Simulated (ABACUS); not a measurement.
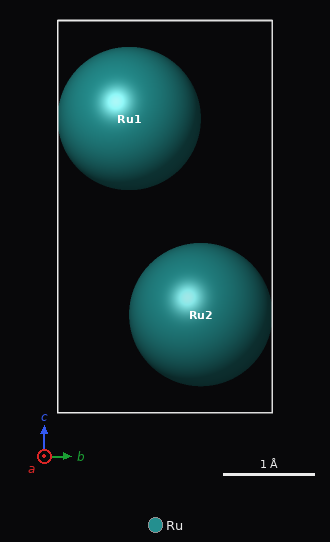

Fig. 1: The structure as given in the input (spheres-only view of the cell of the calculation, along the a axis; atoms are numbered from 1 in the order of the input).

# Ru: single-point calculation at one volume of an equation of state (part 1 of 2)

Ru (P6₃/mmc, 2 atoms in the cell), computed with Kohn-Sham DFT of a periodic cell, r2SCAN, SG15 ONCV 1.2 PBE, no spin polarisation (ABACUS 3.10.1).

The structure derives from an entry of the Crystallography Open Database. It belongs to a series of runs on one base structure; here: volume scaled by 1.02.

## Log
```
ABACUS v3.10.1

               Atomic-orbital Based Ab-initio Computation at UStc

 ------------------------------------------------------------------------------------

 READING GENERAL INFORMATION
                           global_out_dir = OUT.Ru/
                           global_in_card = INPUT
                               pseudo_dir = ./
                              orbital_dir =
                                    DSIZE = 4
                                    GSIZE = 1

 READING UNITCELL INFORMATION
                                    ntype = 1
                  lattice constant (Bohr) = 1.88973
              lattice constant (Angstrom) = 1

 READING ATOM TYPE 1
                               atom label = Ru
                      L=0, number of zeta = 1
                      L=1, number of zeta = 1
                      L=2, number of zeta = 1
             number of atom for this type = 2

                        TOTAL ATOM NUMBER = 2
CARTESIAN COORDINATES ( UNIT =       1.889726124600 Bohr ).
    atom                   x                   y                   z     mag                  vx                  vy                  vz
tauc_Ru1            1.3618598639        0.7862701589        3.2326933351  0.0000        0.0000000000        0.0000000000        0.0000000000
tauc_Ru2           -0.0000000002        1.5725403180        1.0775644450  0.0000        0.0000000000        0.0000000000        0.0000000000

                          Volume (Bohr^3) = 186.877
                             Volume (A^3) = 27.6922

 Lattice vectors: (Cartesian coordinate: in unit of a_0)
             +2.72372                  +0                  +0
             -1.36186            +2.35881                  +0
                   +0                  +0            +4.31026
 Reciprocal vectors: (Cartesian coordinate: in unit of 2 pi/a_0)
            +0.367145           +0.211971                  -0
                   -0           +0.423942                  -0
                   +0                  -0           +0.232005
 The esolver type has been set to : ksdft_pw

                PAO radial cut off (Bohr) = 10

 Read in pseudopotential file is Ru_ONCV_PBE-1.2.upf
                     pseudopotential type = NC
          exchange-correlation functional = PBE
                 nonlocal core correction = 0
                        valence electrons = 16
                                     lmax = 2
                           number of zeta = 0
                     number of projectors = 6
                           L of projector = 0
                           L of projector = 0
                           L of projector = 1
                           L of projector = 1
                           L of projector = 2
                           L of projector = 2
 XC functional updated to : MGGA_X_R2SCAN+MGGA_C_R2SCAN
          exchange-correlation functional = MGGA_X_R2SCAN+MGGA_C_R2SCAN
     initial pseudo atomic orbital number = 0

 SETUP THE ELECTRONS NUMBER
            electron number of element Ru = 16
      total electron number of element Ru = 32
            AUTOSET number of electrons:  = 32
                           occupied bands = 16
                                   NBANDS = 20
                                   NLOCAL = 18

%%%%%%%%%%%%%%%%%%%%%%%%%%%%%%%%%%%%%%%%%%%%%%%%%%%%%%%%%%%%%%%%%%%%%%%%%%%%%%%%%%%%%%%%%%%%%%%%%%%%%%%%%%
 Warning: the number of valence electrons in pseudopotential > 8 for Ru: [Kr] 4d7 5s1
 Pseudopotentials with additional electrons can yield (more) accurate outcomes, but may be less efficient.
 If you're confident that your chosen pseudopotential is appropriate, you can safely ignore this warning.
%%%%%%%%%%%%%%%%%%%%%%%%%%%%%%%%%%%%%%%%%%%%%%%%%%%%%%%%%%%%%%%%%%%%%%%%%%%%%%%%%%%%%%%%%%%%%%%%%%%%%%%%%%

 SETUP THE PLANE WAVE BASIS
 energy cutoff for charge/potential (unit:Ry) = 388
            fft grid for charge/potential = [ 36, 36, 54 ]
                        fft grid division = [ 1, 1, 1 ]
        big fft grid for charge/potential = [ 36, 36, 54 ]
                                     nbxx = 69984
                                     nrxx = 69984

 SETUP PLANE WAVES FOR CHARGE/POTENTIAL
                    number of plane waves = 24093
                         number of sticks = 703

 PARALLEL PW FOR CHARGE/POTENTIAL
     PROC   COLUMNS(POT)             PW
        1            703          24093
 --------------- sum -------------------
        1            703          24093
                            number of |g| = 1190
                                  max |g| = 35.0933
                                  min |g| = 0

----------- Double Check Mixing Parameters Begin ------------
mixing_type: broyden
mixing_beta: 0.7
mixing_gg0: 1
mixing_gg0_min: 0.1
mixing_ndim: 8
----------- Double Check Mixing Parameters End ------------

 LATTICE VECTORS: (CARTESIAN COORDINATE: IN UNIT OF A0)
             +2.72372                  +0                  +0
             -1.36186            +2.35881                  +0
                   +0                  +0            +4.31026
                       right hand lattice = 1
                                   NORM_A = 2.72372
                                   NORM_B = 2.72372
                                   NORM_C = 4.31026
                           ALPHA (DEGREE) = 90
                           BETA  (DEGREE) = 90
                           GAMMA (DEGREE) = 120

 The lattice vectors have been changed (STRU_SIMPLE.cif)

(for optimal symmetric configuration:)
                             BRAVAIS TYPE = 4
                     BRAVAIS LATTICE NAME = 04. Hexagonal cell
                                    ibrav = 4
                                    IBRAV = 4
                                  BRAVAIS = HEXAGONAL CELL
                       LATTICE CONSTANT A = 2.72372
                                C/A RATIO = 1.58249
Original cell was already a primitive cell.
                        ROTATION MATRICES = 24
              PURE POINT GROUP OPERATIONS = 12
                   SPACE GROUP OPERATIONS = 24
                                       C2 = 3
                                       C3 = 2
                                       C4 = 0
                                       C6 = 0
                                       S1 = 3
                                       S3 = 0
                                       S4 = 0
                                       S6 = 2
                              POINT GROUP = D_3d
                                       C2 = 7
                                       C3 = 2
                                       C4 = 0
                                       C6 = 2
                                       S1 = 7
                                       S3 = 2
                                       S4 = 0
                                       S6 = 2
               POINT GROUP IN SPACE GROUP = D_6h

 SETUP K-POINTS
                                    nspin = 1
                   Input type of k points = Monkhorst-Pack(Gamma)
                                   nkstot = 196
                       right hand lattice = 1
(for reciprocal lattice: )
                             BRAVAIS TYPE = 4
                     BRAVAIS LATTICE NAME = 04. Hexagonal cell
                                    ibrav = 4
                       right hand lattice = 1
(for k-lattice: )
                             BRAVAIS TYPE = 4
                     BRAVAIS LATTICE NAME = 04. Hexagonal cell
                                    ibrav = 4
                       right hand lattice = 1
                        ROTATION MATRICES = 24
                               nkstot_ibz = 24
K-POINTS REDUCTION ACCORDING TO SYMMETRY
     IBZ    DIRECT_X    DIRECT_Y    DIRECT_Z  WEIGHT  ibz2bz
       1  0.00000000  0.00000000  0.00000000  0.0051       0
       2 -0.14285714  0.14285714  0.00000000  0.0306       1
       3 -0.28571429  0.28571429  0.00000000  0.0306       2
       4 -0.42857143  0.42857143  0.00000000  0.0306       3
       5 -0.14285714  0.28571429  0.00000000  0.0306       8
       6 -0.28571429  0.42857143  0.00000000  0.0612       9
       7  0.42857143  0.42857143  0.00000000  0.0306      10
       8  0.42857143  0.28571429  0.00000000  0.0306      16
       9  0.00000000  0.00000000  0.25000000  0.0102      49
      10 -0.14285714  0.14285714  0.25000000  0.0612      50
      11 -0.28571429  0.28571429  0.25000000  0.0612      51
      12 -0.42857143  0.42857143  0.25000000  0.0612      52
      13 -0.14285714  0.28571429  0.25000000  0.0612      57
      14 -0.28571429  0.42857143  0.25000000  0.1224      58
      15  0.42857143  0.42857143  0.25000000  0.0612      59
      16  0.42857143  0.28571429  0.25000000  0.0612      65
      17  0.00000000  0.00000000  0.50000000  0.0051      98
      18 -0.14285714  0.14285714  0.50000000  0.0306      99
      19 -0.28571429  0.28571429  0.50000000  0.0306     100
      20 -0.42857143  0.42857143  0.50000000  0.0306     101
      21 -0.14285714  0.28571429  0.50000000  0.0306     106
      22 -0.28571429  0.42857143  0.50000000  0.0612     107
      23  0.42857143  0.42857143  0.50000000  0.0306     108
      24  0.42857143  0.28571429  0.50000000  0.0306     114

                               nkstot now = 24
[... K-POINTS DIRECT COORDINATES: 24 rows ...]

           k-point number in this process = 6
       minimum distributed K point number = 6
[... stars of the k points ...]

[... K-POINTS CARTESIAN COORDINATES: 6 rows ...]

[... K-POINTS DIRECT COORDINATES: 6 rows ...]

 SETUP PLANE WAVES FOR WAVE FUNCTIONS
     energy cutoff for wavefunc (unit:Ry) = 97
              fft grid for wave functions = [ 36, 36, 54 ]
                    number of plane waves = 3597
                         number of sticks = 199

 PARALLEL PW FOR WAVE FUNCTIONS
     PROC   COLUMNS(POT)             PW
        1            199           3597
 --------------- sum -------------------
        1            199           3597

 SETUP NONLOCAL PSEUDOPOTENTIALS IN PLANE WAVE BASIS
 Ru non-local projectors:
 projector 1 L=0
 projector 2 L=0
 projector 3 L=1
 projector 4 L=1
 projector 5 L=2
 projector 6 L=2
      TOTAL NUMBER OF NONLOCAL PROJECTORS = 36

 Init Non-Local PseudoPotential table :
 Init Non-Local-Pseudopotential done.

                                     npwx = 3038

 -------------------------------------------
 SELF-CONSISTENT
 -------------------------------------------
                                 init_chg = atomic

 PW ALGORITHM --------------- ION=   1  ELEC=   1--------------------------------
 Notice: Threshold on eigenvalues was too large.
 hsover_error=0.32 > DRHO=0.076895
 Origin diag ethr = 0.01
 New diag ethr = 0.000240297

 Density error is 0.0698276686521
                          Error Threshold = 0.000240297001196
----------------------------------------------------------
     Energy           Rydberg                 eV
----------------------------------------------------------
 E_KohnSham     -377.2155716799      -5132.2811491745
 E_Harris       -380.0343625618      -5170.6327666382
 E_Fermi        1.7471667972         23.7714237989
----------------------------------------------------------

 PW ALGORITHM --------------- ION=   1  ELEC=   2--------------------------------

 Density error is 0.00643909307575
                          Error Threshold = 0.000218211464538
----------------------------------------------------------
     Energy           Rydberg                 eV
----------------------------------------------------------
 E_KohnSham     -377.2585018751      -5132.8652444449
 E_Harris       -376.1152426151      -5117.3104042183
 E_Fermi        1.6981362206         23.1043285803
----------------------------------------------------------

 PW ALGORITHM --------------- ION=   1  ELEC=   3--------------------------------

 Density error is 7.12438144349e-05
                          Error Threshold = 2.01221658617e-05
----------------------------------------------------------
     Energy           Rydberg                 eV
----------------------------------------------------------
 E_KohnSham     -377.2669020371      -5132.9795345123
 E_Harris       -377.1996039100      -5132.0638965192
 E_Fermi        1.7102000087         23.2684648382
----------------------------------------------------------

 PW ALGORITHM --------------- ION=   1  ELEC=   4--------------------------------

 Density error is 8.1788170947e-06
                          Error Threshold = 2.22636920109e-07
```

Hardware: 4 MPI ranks of AMD EPYC 9R14 (Zen 4). The command was `OMP_NUM_THREADS=1 mpirun -np 4 abacus > log`.
